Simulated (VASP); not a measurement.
# CsPbCl3: band edges, masses and strain, part 6 of 8

The runs below take CsPbCl3 at its given cell and follow the band edges through several levels. The start is a cell from a database of measured crystal structures.

VASP 6.6.1, plane waves and PAW; the level of theory is named at each step.

So far, least gap on mesh and path (eV): step 3 (bands on a dense mesh, PBEsol) 1.81; step 5 (bands with spin-orbit coupling, PBEsol, spin-orbit coupling) 0.743; step 8 (bands on the mesh of the strain series, PBEsol) 1.81.

## (9) Strained cell, atoms relaxed, strain hydrostatic -0.5 %

Level of this step: PBEsol; plane waves and PAW (Cs_sv, Pb_d, Cl) (VASP).

Strain can move atoms inside the cell where symmetry leaves them free, so a relaxation comes before the gap is read.

Contents of INCAR:

```
SYSTEM = CsPbCl3
PREC = Accurate
ENCUT = 400
EDIFF = 1E-06
NELM = 100
ISMEAR = 0
SIGMA = 0.02
LREAL = .FALSE.
ALGO = Normal
GGA = PS
NBANDS = 28
LORBIT = 11
LWAVE = .FALSE.
LCHARG = .FALSE.
KPAR = 4
IBRION = 2
NSW = 30
ISIF = 2
EDIFFG = -0.003
```

Contents of POSCAR:

```
CsPbCl3
1.0
    5.5769750000      0.0000000000      0.0000000000
    0.0000000000      5.5769750000      0.0000000000
    0.0000000000      0.0000000000      5.5769750000
Cs Pb Cl
1 1 3
Direct
    0.0000000000      0.0000000000      0.0000000000
    0.5000000000      0.5000000000      0.5000000000
    0.5000000000      0.5000000000      0.0000000000
    0.0000000000      0.5000000000      0.5000000000
    0.5000000000      0.0000000000      0.5000000000
```

Contents of KPOINTS:

```
Automatic mesh
0
Gamma
6 6 6
0 0 0
```

The projector-augmented-wave data sets are Cs_sv, Pb_d and Cl (PBE family, release 64).

Launch:

```
$ mpirun -np 4 vasp_std
```

The program printed:

```text
[... set-up lines as in an earlier step ...]
 entering main loop
       N       E                     dE             d eps       ncg     rms          rms(c)
DAV:   1     0.377316928874E+03    0.37732E+03   -0.16925E+04  1120   0.118E+03
DAV:   2     0.253451326982E+02   -0.35197E+03   -0.33961E+03  1396   0.305E+02
DAV:   3    -0.175063438699E+02   -0.42851E+02   -0.42196E+02  1384   0.116E+02
DAV:   4    -0.189969450136E+02   -0.14906E+01   -0.14868E+01  1492   0.277E+01
DAV:   5    -0.190499456250E+02   -0.53001E-01   -0.52978E-01  1504   0.434E+00    0.553E+00
DAV:   6    -0.184005852682E+02    0.64936E+00   -0.13053E+00  1512   0.125E+01    0.346E+00
DAV:   7    -0.183688058299E+02    0.31779E-01   -0.49370E-01  1672   0.441E+00    0.159E+00
DAV:   8    -0.183770540248E+02   -0.82482E-02   -0.66015E-02  1628   0.215E+00    0.254E-01
DAV:   9    -0.183765245562E+02    0.52947E-03   -0.13558E-02  1696   0.979E-01    0.123E-01
DAV:  10    -0.183768960222E+02   -0.37147E-03   -0.13805E-03  1392   0.248E-01    0.377E-02
DAV:  11    -0.183769682072E+02   -0.72185E-04   -0.15548E-04  1620   0.944E-02    0.103E-02
DAV:  12    -0.183769723333E+02   -0.41261E-05   -0.24673E-05  1552   0.594E-02    0.486E-03
DAV:  13    -0.183769722232E+02    0.11010E-06   -0.18871E-06  1232   0.140E-02
   1 F= -.18376972E+02 E0= -.18376972E+02  d E =-.183770E+02
 curvature:   0.00 expect dE= 0.000E+00 dE for cont linesearch  0.000E+00
 trial: gam= 0.00000 g(F)=  0.000E+00 g(S)=  0.000E+00 ort = 0.000E+00 (trialstep = 0.100E+01)
 search vector abs. value=  0.100E-09
 reached required accuracy - stopping structural energy minimisation
```

It took 14 s on 4 MPI ranks of Intel Xeon 6975P-C (Granite Rapids), shared host; peak memory 0.95 GiB; 51 s of CPU time.

From OUTCAR (step 9):

```text
   ENCUT  =  400.0 eV  29.40 Ry    5.42 a.u.   9.09  9.09  9.09*2*pi/ulx,y,z

   NELECT =      44.0000    total number of electrons

 E-fermi :   2.0214

 k-point     1 :       0.0000    0.0000    0.0000
  band No.  band energies     occupation
    ...
     18      -0.8559      2.00000
     19      -0.8559      2.00000
     20      -0.7395      2.00000
     21      -0.7395      2.00000
     22      -0.7395      2.00000
     23       5.0299      0.00000
     24       5.9928      0.00000
     25       5.9928      0.00000
     26       6.9042      0.00000
     27       6.9042      0.00000
    ...

  Total        0.6010933      0.6010933      0.6010933      0.0000000     -0.0000000      0.0000000
  in kB        5.5520883      5.5520883      5.5520883      0.0000000     -0.0000000      0.0000000
  external PRESSURE =       5.5520883 kB  Pullay stress =       0.0000000 kB

 POSITION                                       TOTAL-FORCE (eV/Angst)
 -----------------------------------------------------------------------------------
      0.00000      0.00000      0.00000         0.000000      0.000000      0.000000
      2.78849      2.78849      2.78849         0.000000      0.000000      0.000000
      2.78849      2.78849      0.00000         0.000000      0.000000      0.000000
      0.00000      2.78849      2.78849         0.000000      0.000000      0.000000
      2.78849      0.00000      2.78849         0.000000      0.000000      0.000000
 -----------------------------------------------------------------------------------
    total drift:                                0.000000      0.000000      0.000000

  FREE ENERGIE OF THE ION-ELECTRON SYSTEM (eV)
  ---------------------------------------------------
  free  energy   TOTEN  =       -18.3769722232 eV

  energy  without entropy=      -18.3769722232  energy(sigma->0) =      -18.37697222

[... 4 parts as in an earlier step ...]

[... 13 further parts left out ...]
```

The forces vanish from the start, and no atom moves.

Numbers from this step:

```
bands                          : 28
Fermi energy                   : 2.021 eV
pressure                       : 0.5552 GPa
gap on the k-mesh              : 1.739 eV
least direct gap on the k-mesh : 1.739 eV
```

## (10) Bands of the strained cell, strain hydrostatic -0.5 %

The gap is read at the strained, relaxed geometry.

Changes to INCAR since step 9:

```diff
@@ -10,3 +10,3 @@
 GGA = PS
-NBANDS = 28
+NBANDS = 37
 LORBIT = 11
@@ -15,5 +15,2 @@
 KPAR = 4
-IBRION = 2
-NSW = 30
 ISIF = 2
-EDIFFG = -0.003
```

POSCAR is that of step 9.

KPOINTS is that of step 9.

Contents of KPOINTS_OPT:

```
Line mode
16
Line-mode
Reciprocal
  0.00000000   0.00000000   0.00000000 GAMMA
  0.00000000   0.50000000   0.00000000 X

  0.00000000   0.50000000   0.00000000 X
  0.50000000   0.50000000   0.00000000 M

  0.50000000   0.50000000   0.00000000 M
  0.00000000   0.00000000   0.00000000 GAMMA

  0.00000000   0.00000000   0.00000000 GAMMA
  0.50000000   0.50000000   0.50000000 R

  0.50000000   0.50000000   0.50000000 R
  0.00000000   0.50000000   0.00000000 X

  0.50000000   0.50000000   0.00000000 M
  0.50000000   0.50000000   0.50000000 R
```

Launch:

```
$ mpirun -np 4 vasp_std
```

The program printed:

```text
[... set-up lines as in an earlier step ...]
 entering main loop
       N       E                     dE             d eps       ncg     rms          rms(c)
DAV:   1     0.358635464302E+03    0.35864E+03   -0.16397E+04  1480   0.900E+02
DAV:   2     0.253436444882E+02   -0.33329E+03   -0.30844E+03  1690   0.246E+02
DAV:   3    -0.174306885973E+02   -0.42774E+02   -0.42127E+02  1934   0.995E+01
DAV:   4    -0.189888265693E+02   -0.15581E+01   -0.15529E+01  1729   0.227E+01
DAV:   5    -0.190494738935E+02   -0.60647E-01   -0.60634E-01  1992   0.423E+00    0.549E+00
DAV:   6    -0.184004585868E+02    0.64902E+00   -0.90096E-01  2063   0.942E+00    0.334E+00
DAV:   7    -0.183695148681E+02    0.30944E-01   -0.40898E-01  2178   0.337E+00    0.166E+00
DAV:   8    -0.183787822645E+02   -0.92674E-02   -0.61777E-02  1974   0.174E+00    0.275E-01
DAV:   9    -0.183764028833E+02    0.23794E-02   -0.11106E-02  2273   0.827E-01    0.115E-01
DAV:  10    -0.183769326682E+02   -0.52978E-03   -0.15510E-03  1711   0.198E-01    0.570E-02
DAV:  11    -0.183769706306E+02   -0.37962E-04   -0.97913E-05  1993   0.602E-02    0.116E-02
DAV:  12    -0.183769721178E+02   -0.14872E-05   -0.24826E-05  1892   0.512E-02    0.588E-03
DAV:  13    -0.183769721414E+02   -0.23613E-07   -0.33941E-06  1929   0.146E-02
   1 F= -.18376972E+02 E0= -.18376972E+02  d E =-.532423E-41
 Start KPOINTS_OPT (optional k-point list driver)
k-point batch [1-20\96]
       N       E                     dE             ncg
DAV:   1     0.719989550309E+03   -0.72180E+04     1480
DAV:   2    -0.591755200607E+04   -0.66375E+04     1712
DAV:   3    -0.671657730285E+04   -0.79903E+03     1936
DAV:   4    -0.674417401708E+04   -0.27597E+02     1684
DAV:   5    -0.674530521540E+04   -0.11312E+01     1959
DAV:   6    -0.674536198955E+04   -0.56774E-01     2012
DAV:   7    -0.674536347107E+04   -0.14815E-02     2098
DAV:   8    -0.674536348559E+04   -0.14517E-04     1700
DAV:   9    -0.674536348589E+04   -0.30440E-06     1228
[...]
k-point batch [81-96\96]
       N       E                     dE             ncg
DAV:   1     0.337966914673E+04   -0.15449E+05     1184
DAV:   2    -0.187352282802E+04   -0.52532E+04     1327
DAV:   3    -0.258097662555E+04   -0.70745E+03     1523
DAV:   4    -0.260886041097E+04   -0.27884E+02     1376
DAV:   5    -0.260989674264E+04   -0.10363E+01     1490
DAV:   6    -0.260994218501E+04   -0.45442E-01     1646
DAV:   7    -0.260994333235E+04   -0.11473E-02     1569
DAV:   8    -0.260994334118E+04   -0.88291E-05     1460
DAV:   9    -0.260994334139E+04   -0.21133E-06      938
```

The job ended after 62 s (4 MPI ranks; peak memory 1.2 GiB; 4 min of CPU time).

OUTCAR, selected parts (step 10):

```text
   NELECT =      44.0000    total number of electrons

 E-fermi :   2.0922

 k-point     1 :       0.0000    0.0000    0.0000
  band No.  band energies     occupation
    ...
     18      -0.8557      2.00000
     19      -0.8557      2.00000
     20      -0.7393      2.00000
     21      -0.7393      2.00000
     22      -0.7393      2.00000
     23       5.0300      0.00000
     24       5.9929      0.00000
     25       5.9929      0.00000
     26       6.9042      0.00000
     27       6.9042      0.00000
    ...

  Total        0.6024545      0.6024545      0.6024545      0.0000000      0.0000000      0.0000000
  in kB        5.5646618      5.5646618      5.5646618      0.0000000      0.0000000      0.0000000
  external PRESSURE =       5.5646618 kB  Pullay stress =       0.0000000 kB

  FREE ENERGIE OF THE ION-ELECTRON SYSTEM (eV)
  ---------------------------------------------------
  free  energy   TOTEN  =       -18.3769721414 eV

  energy  without entropy=      -18.3769721414  energy(sigma->0) =      -18.37697214

[... 10 parts as in an earlier step ...]

[... 8 further parts left out ...]
```

This step gave:

```yaml
bands: 37
fermi_energy: 2.092 eV
pressure: 0.5565 GPa
least_gap_on_mesh_and_path: 1.739 eV
least_direct_gap_on_mesh_and_path: 1.739 eV
```

Electronic bands along the path, in eV, zero at the valence-band top; v1 is the highest filled band, c1 the lowest empty one:

```csv
point,v4,v3,v2,v1,c1,c2,c3,c4
Γ,-2.76,-2.65,-2.65,-2.65,3.12,4.09,4.09,5.00
X,-2.87,-2.77,-2.77,-1.75,2.90,4.51,5.04,5.22
M,-2.96,-2.87,-2.33,-0.85,2.36,2.36,4.81,5.22
Γ,-2.76,-2.65,-2.65,-2.65,3.12,4.09,4.09,5.00
R,-2.31,-2.31,-2.31,0.00,1.74,1.74,1.74,4.90
X,-2.87,-2.77,-2.77,-1.75,2.90,4.51,5.04,5.22
jump to M,-2.96,-2.87,-2.33,-0.85,2.36,2.36,4.81,5.22
R,-2.31,-2.31,-2.31,0.00,1.74,1.74,1.74,4.90
```

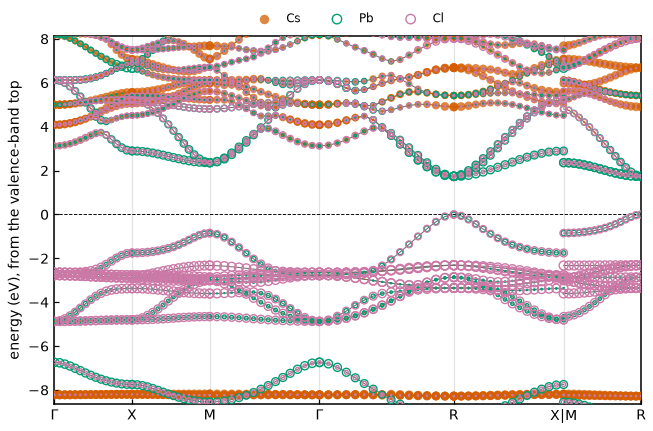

Electronic bands along the path; dots are coloured as in the legend, and their area grows with the weight.

For the least gap on mesh and path, step 8 gave 1.81 eV; this run, with strain hydrostatic -0.5 %, gives 1.74 eV.

## (11) Strained cell, atoms relaxed, strain hydrostatic 0.5 %

Changes to INCAR since step 10:

```diff
@@ -10,3 +10,3 @@
 GGA = PS
-NBANDS = 37
+NBANDS = 28
 LORBIT = 11
@@ -15,2 +15,5 @@
 KPAR = 4
+IBRION = 2
+NSW = 30
 ISIF = 2
+EDIFFG = -0.003
```

Changes to POSCAR since step 10:

```diff
@@ -2,5 +2,5 @@
 1.0
-    5.5769750000      0.0000000000      0.0000000000
-    0.0000000000      5.5769750000      0.0000000000
-    0.0000000000      0.0000000000      5.5769750000
+    5.6330250000      0.0000000000      0.0000000000
+    0.0000000000      5.6330250000      0.0000000000
+    0.0000000000      0.0000000000      5.6330250000
 Cs Pb Cl
```

KPOINTS is that of step 10.

Launch:

```
$ mpirun -np 4 vasp_std
```

The program printed:

```text
[... set-up lines as in an earlier step ...]
 entering main loop
       N       E                     dE             d eps       ncg     rms          rms(c)
DAV:   1     0.372563300333E+03    0.37256E+03   -0.16954E+04  1120   0.118E+03
DAV:   2     0.243819381469E+02   -0.34818E+03   -0.33625E+03  1436   0.302E+02
DAV:   3    -0.174074755090E+02   -0.41789E+02   -0.41348E+02  1328   0.115E+02
DAV:   4    -0.190534142009E+02   -0.16459E+01   -0.16396E+01  1540   0.299E+01
[...]
DAV:  11    -0.183837436766E+02   -0.81771E-04   -0.16431E-04  1560   0.952E-02    0.976E-03
DAV:  12    -0.183837476033E+02   -0.39267E-05   -0.28895E-05  1520   0.615E-02    0.465E-03
DAV:  13    -0.183837475440E+02    0.59341E-07   -0.20069E-06  1204   0.130E-02
   1 F= -.18383748E+02 E0= -.18383748E+02  d E =-.183837E+02
[...]
reached required accuracy - stopping structural energy minimisation
```

The job ended after 19 s (4 MPI ranks; peak memory 1.1 GiB).

Parts of OUTCAR (step 11):

```text
  Total       -0.2480397     -0.2480397     -0.2480397      0.0000000     -0.0000000     -0.0000000
  in kB       -2.2233448     -2.2233448     -2.2233448      0.0000000     -0.0000000     -0.0000000
  external PRESSURE =      -2.2233448 kB  Pullay stress =       0.0000000 kB

 POSITION                                       TOTAL-FORCE (eV/Angst)
 -----------------------------------------------------------------------------------
      0.00000      0.00000      0.00000         0.000000      0.000000      0.000000
      2.81651      2.81651      2.81651         0.000000      0.000000      0.000000
      2.81651      2.81651      0.00000         0.000000      0.000000      0.000000
      0.00000      2.81651      2.81651         0.000000      0.000000      0.000000
      2.81651      0.00000      2.81651         0.000000      0.000000      0.000000
 -----------------------------------------------------------------------------------
    total drift:                                0.000000      0.000000     -0.000000

  FREE ENERGIE OF THE ION-ELECTRON SYSTEM (eV)
  ---------------------------------------------------
  free  energy   TOTEN  =       -18.3837475440 eV

  energy  without entropy=      -18.3837475440  energy(sigma->0) =      -18.38374754

[... 2 parts as in an earlier step ...]

[... 2 further parts left out ...]
[key lines of the parts left out:]
E-fermi :   1.6760
```

The forces vanish from the start, and no atom moves.

## (12) Bands of the strained cell, strain hydrostatic 0.5 %

Changes to INCAR since step 11:

```diff
@@ -10,3 +10,3 @@
 GGA = PS
-NBANDS = 28
+NBANDS = 37
 LORBIT = 11
@@ -15,5 +15,2 @@
 KPAR = 4
-IBRION = 2
-NSW = 30
 ISIF = 2
-EDIFFG = -0.003
```

POSCAR is that of step 11.

KPOINTS is that of step 11.

KPOINTS_OPT is that of step 10.

Launch:

```
$ mpirun -np 4 vasp_std
```

The program printed:

```text
[... set-up lines as in an earlier step ...]
 entering main loop
       N       E                     dE             d eps       ncg     rms          rms(c)
DAV:   1     0.356148833817E+03    0.35615E+03   -0.16382E+04  1480   0.893E+02
DAV:   2     0.233098438528E+02   -0.33284E+03   -0.30996E+03  1727   0.241E+02
DAV:   3    -0.175649617054E+02   -0.40875E+02   -0.40247E+02  1912   0.953E+01
DAV:   4    -0.190445249780E+02   -0.14796E+01   -0.14756E+01  1718   0.226E+01
[...]
DAV:  11    -0.183837460203E+02   -0.41441E-04   -0.10382E-04  1923   0.583E-02    0.132E-02
DAV:  12    -0.183837472367E+02   -0.12164E-05   -0.26747E-05  1829   0.526E-02    0.446E-03
DAV:  13    -0.183837474501E+02   -0.21340E-06   -0.28491E-06  1883   0.117E-02
   1 F= -.18383747E+02 E0= -.18383747E+02  d E =-.999404E-14
 Start KPOINTS_OPT (optional k-point list driver)
k-point batch [1-20\96]
       N       E                     dE             ncg
DAV:   1     0.640202538255E+03   -0.68724E+04     1480
DAV:   2    -0.604059446875E+04   -0.66808E+04     1715
DAV:   3    -0.687605660093E+04   -0.83546E+03     1936
DAV:   4    -0.690667510378E+04   -0.30619E+02     1678
DAV:   5    -0.690790296228E+04   -0.12279E+01     1958
DAV:   6    -0.690796732493E+04   -0.64363E-01     1977
DAV:   7    -0.690796880029E+04   -0.14754E-02     2137
DAV:   8    -0.690796880859E+04   -0.82943E-05     1740
DAV:   9    -0.690796880882E+04   -0.23443E-06     1198
[...]
k-point batch [81-96\96]
       N       E                     dE             ncg
DAV:   1     0.328800874081E+04   -0.15421E+05     1184
DAV:   2    -0.195597907032E+04   -0.52440E+04     1324
DAV:   3    -0.266759250346E+04   -0.71161E+03     1515
DAV:   4    -0.269573534648E+04   -0.28143E+02     1374
DAV:   5    -0.269678964456E+04   -0.10543E+01     1540
DAV:   6    -0.269683371131E+04   -0.44067E-01     1641
DAV:   7    -0.269683465874E+04   -0.94743E-03     1599
DAV:   8    -0.269683466592E+04   -0.71837E-05     1446
DAV:   9    -0.269683466611E+04   -0.18802E-06      937
```

Wall time 76 s (4 MPI ranks); peak memory 1.3 GiB.

Parts of OUTCAR (step 12):

```text
  Total       -0.2462787     -0.2462787     -0.2462787     -0.0000000      0.0000000      0.0000000
  in kB       -2.2075590     -2.2075590     -2.2075590     -0.0000000      0.0000000      0.0000000
  external PRESSURE =      -2.2075590 kB  Pullay stress =       0.0000000 kB

  FREE ENERGIE OF THE ION-ELECTRON SYSTEM (eV)
  ---------------------------------------------------
  free  energy   TOTEN  =       -18.3837474501 eV

  energy  without entropy=      -18.3837474501  energy(sigma->0) =      -18.38374745

[... 3 parts as in an earlier step ...]

[... 1 further part left out ...]
[key lines of the parts left out:]
E-fermi :   1.6153
```

Electronic bands along the path, in eV, zero at the valence-band top; v1 is the highest filled band, c1 the lowest empty one:

```csv
point,v4,v3,v2,v1,c1,c2,c3,c4
Γ,-2.52,-2.42,-2.42,-2.42,3.29,4.31,4.31,5.21
X,-2.62,-2.52,-2.52,-1.64,2.96,4.67,5.22,5.27
M,-2.71,-2.66,-2.11,-0.79,2.46,2.46,4.87,5.39
Γ,-2.52,-2.42,-2.42,-2.42,3.29,4.31,4.31,5.21
R,-2.09,-2.09,-2.09,0.00,1.87,1.87,1.87,5.07
X,-2.62,-2.52,-2.52,-1.64,2.96,4.67,5.22,5.27
jump to M,-2.71,-2.66,-2.11,-0.79,2.46,2.46,4.87,5.39
R,-2.09,-2.09,-2.09,0.00,1.87,1.87,1.87,5.07
```

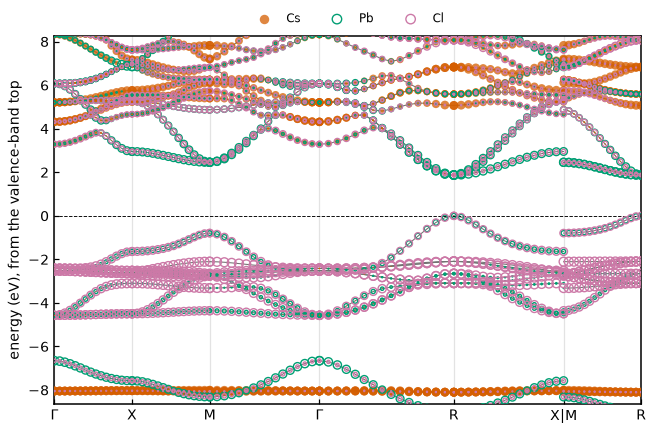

Electronic bands along the path; dots are coloured as in the legend, and their area grows with the weight.

Between step 8 and this run (strain hydrostatic 0.5 %) the value for the least gap on mesh and path moves from 1.81 eV to 1.87 eV.

## (13) Strained cell, atoms relaxed, strain along x -0.5 %

Changes to INCAR since step 12:

```diff
@@ -10,3 +10,3 @@
 GGA = PS
-NBANDS = 37
+NBANDS = 28
 LORBIT = 11
@@ -15,2 +15,5 @@
 KPAR = 4
+IBRION = 2
+NSW = 30
 ISIF = 2
+EDIFFG = -0.003
```

Changes to POSCAR since step 12:

```diff
@@ -2,5 +2,5 @@
 1.0
-    5.6330250000      0.0000000000      0.0000000000
-    0.0000000000      5.6330250000      0.0000000000
-    0.0000000000      0.0000000000      5.6330250000
+    5.5769750000      0.0000000000      0.0000000000
+    0.0000000000      5.6050000000      0.0000000000
+    0.0000000000      0.0000000000      5.6050000000
 Cs Pb Cl
```

KPOINTS is that of step 12.

Launch:

```
$ mpirun -np 4 vasp_std
```

The program printed:

```text
[... set-up lines as in an earlier step ...]
 entering main loop
       N       E                     dE             d eps       ncg     rms          rms(c)
DAV:   1     0.372140516744E+03    0.37214E+03   -0.16981E+04  2240   0.118E+03
DAV:   2     0.235463955577E+02   -0.34859E+03   -0.33788E+03  2776   0.304E+02
DAV:   3    -0.174893429502E+02   -0.41036E+02   -0.40620E+02  2732   0.114E+02
DAV:   4    -0.190246013597E+02   -0.15353E+01   -0.15312E+01  3052   0.287E+01
[...]
DAV:  11    -0.183816431928E+02   -0.61345E-04   -0.14035E-04  3052   0.856E-02    0.104E-02
DAV:  12    -0.183816471112E+02   -0.39185E-05   -0.27004E-05  3016   0.618E-02    0.483E-03
DAV:  13    -0.183816469767E+02    0.13451E-06   -0.18084E-06  2460   0.122E-02
   1 F= -.18381647E+02 E0= -.18381647E+02  d E =-.183816E+02
[...]
reached required accuracy - stopping structural energy minimisation
```

Elapsed: 30 s, on 4 MPI ranks; peak memory 1.2 GiB; 1.9 min of CPU time.

Parts of OUTCAR (step 13):

```text
  Total        0.5084868      0.2117730      0.2117730      0.0000000      0.0000000      0.0000000
  in kB        4.6498650      1.9365608      1.9365608      0.0000000      0.0000000      0.0000000
  external PRESSURE =       2.8409956 kB  Pullay stress =       0.0000000 kB

 POSITION                                       TOTAL-FORCE (eV/Angst)
 -----------------------------------------------------------------------------------
      0.00000      0.00000      0.00000         0.000000      0.000000      0.000000
      2.78849      2.80250      2.80250         0.000000      0.000000      0.000000
      2.78849      2.80250      0.00000         0.000000      0.000000      0.000000
      0.00000      2.80250      2.80250         0.000000      0.000000      0.000000
      2.78849      0.00000      2.80250         0.000000      0.000000      0.000000
 -----------------------------------------------------------------------------------
    total drift:                                0.000000      0.000000      0.000000

  FREE ENERGIE OF THE ION-ELECTRON SYSTEM (eV)
  ---------------------------------------------------
  free  energy   TOTEN  =       -18.3816469767 eV

  energy  without entropy=      -18.3816469767  energy(sigma->0) =      -18.38164698

[... 1 part as in an earlier step ...]

[... 3 further parts left out ...]
[key lines of the parts left out:]
E-fermi :   1.9414
```

The run keeps the 16 symmetry operations of its start, so it cannot find a distortion of lower symmetry.

The forces vanish from the start, and no atom moves.

(Part 6 of 8 ends here.)

[Lines on the potential files, build, host, timing and source positions are cut from VASP's logs without a mark.]

[Logs are printed without paths, hosts, clocks, repeated set-up lines and the standing remarks that a program may print on its own settings, such as how far it seeks lower states.]

[Hosts, paths, dates, database ids (printed as entryN), source tags and the programs' standing remarks are cut or masked in the printed files.]

[In band tables of VASP the shares of atoms and orbitals are scaled to a sum of 1 inside the atoms' spheres.]
